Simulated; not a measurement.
# BaGaGeH seen along its three axes

BaGaGeH in the trigonal space group P3m1, a = 4.281 Å and c = 5.027 Å. This is the relaxed structure, by PBEsol with D4 dispersion.

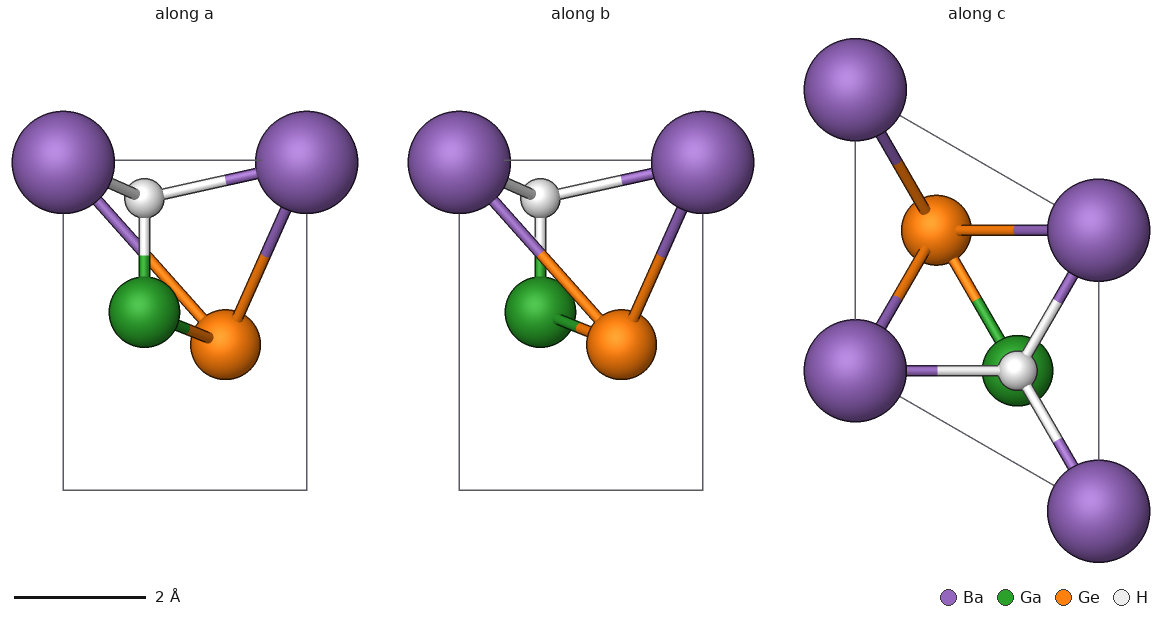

Down c the outline of the cell is a rhombus with angles of 60° and 120°, 4.28 Å on a side. The other two views show the cell's height c = 5.03 Å.

Atoms that lie behind one another merge in such a view: the 7 balls drawn show at 5 places down a, 5 places down b and 6 places down c.

The run (cell relaxation, PBEsol+D4, BaGaGeH, 4 atoms, k-mesh 9×9×8, cutoff 420 eV) took 22 s on 2 threads of AMD EPYC 9R45 (Zen 5), shared host.
